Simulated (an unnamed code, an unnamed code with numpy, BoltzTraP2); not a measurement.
## ZnCdSeS: Seebeck coefficient, 300 K against p-type doping, fitted and tested on a withheld row

System: ZnCdSeS, 1 Zn, 1 Cd, 1 Se and 1 S in the cell, space group P3m1. Cell as run: a = 4.011, b = 4.011, c = 6.722 Å, angles 90.0, 90.0, 120.0°, 4 atoms. From the study “ZnCdSeS: band edges, effective masses and transport”.

Method: DFT PBEsol, scalar-relativistic, plane waves, PAW (unnamed code). Settings shared by all rows: cutoff 420 eV. Semilocal functionals usually give gaps that are too small, and light masses that are too light along with them. Spin–orbit coupling is left out, which can shift and split bands of the heavier elements.

Boltzmann transport in rigid bands with a constant relaxation time, without phonon drag. Mean of the diagonal.

The table, with one value held back:

| p-type doping (cm⁻³) | Seebeck coefficient, 300 K (μV/K) |
| --- | --- |
| 1.000e17 | 761.6 |
| 1.000e18 | 563.3 |
| 3.000e18 | ? |
| 1.000e19 | 366.0 |
| 3.000e19 | 274.0 |
| 1.000e20 | 178.9 |
| 3.000e20 | 105.8 |
| 1.000e21 | 48.4 |

**Question.** What Seebeck coefficient, 300 K should the row at p-type doping = 3.000e18 cm⁻³ hold? Fit a suitable law to the other rows.

**Law.** For a non-degenerate semiconductor the Seebeck coefficient moves by (k/e) ln 10 = 198 μV/K for each decade of carriers, a straight line in log10 n. Only rows with |S| over 200 μV/K (a picked bound, near the onset of degeneracy) and past any maximum of |S| are used. In symbols, S = c0 + c1 log10 n, with Seebeck coefficient, 300 K in μV/K.

**Fit.** Least squares on 4 rows: the means are 18.3693 for log10 n and 491.225 for the value; the sums about the means are Sxx = 3.63615 and Sxy = -716.441. So c1 = Sxy/Sxx = -197.033 and c0 = 491.225 − c1 × 18.3693 = 4110.58.

| p-type doping (cm⁻³) | log10 n | computed | fit | computed − fit |
| --- | --- | --- | --- | --- |
| 1.000e17 | 17 | 761.6 | 761.02 | 0.58 |
| 1.000e18 | 18 | 563.3 | 563.99 | -0.69 |
| 1.000e19 | 19 | 366.0 | 366.95 | -0.95 |
| 3.000e19 | 19.477 | 274.0 | 272.97 | 1.03 |

The slope is -197 μV/K a decade, 99 % of the non-degenerate 198.

**Prediction.** At p-type doping = 3.000e18 cm⁻³, log10 n = 18.477, so the law predicts 470.00 μV/K. The computed value is 468.9 μV/K, 1.10 below the prediction (0.2 % of it). The row lies between fitted rows, so this is an interpolation. The miss is 1.3 times the rms residual of the fit, 0.83.

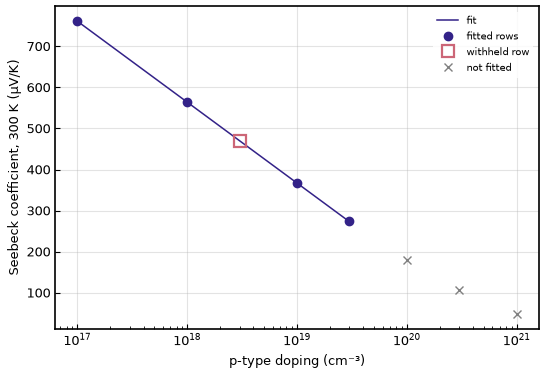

The rows, the fitted law and the withheld row.

Measured cost of this study's runs, whether or not they are used above (unnamed code, PBEsol, ZnCdSeS, 4 atoms, cutoff 420 eV), all on 2 threads of Intel Xeon 6975P-C (Granite Rapids), shared host:

| run | k-mesh | dense mesh | runs | wall time |
| --- | --- | --- | --- | --- |
| SCF | 6×6×4 | – | 1 | 1.9 s |
| cell relaxation | 12×12×6 | – | 2 | 26 to 45 s each |
| SCF, dense-mesh levels and bands, from a saved state | 12×12×6 | 18×18×10 | 1 | 22 s |
| SCF and states at listed k-points, from a saved state | 12×12×6 | – | 1 | 11 s |

[Hosts, paths, dates, database ids (printed as entryN), source tags and the programs' standing remarks are cut or masked in the printed files.]
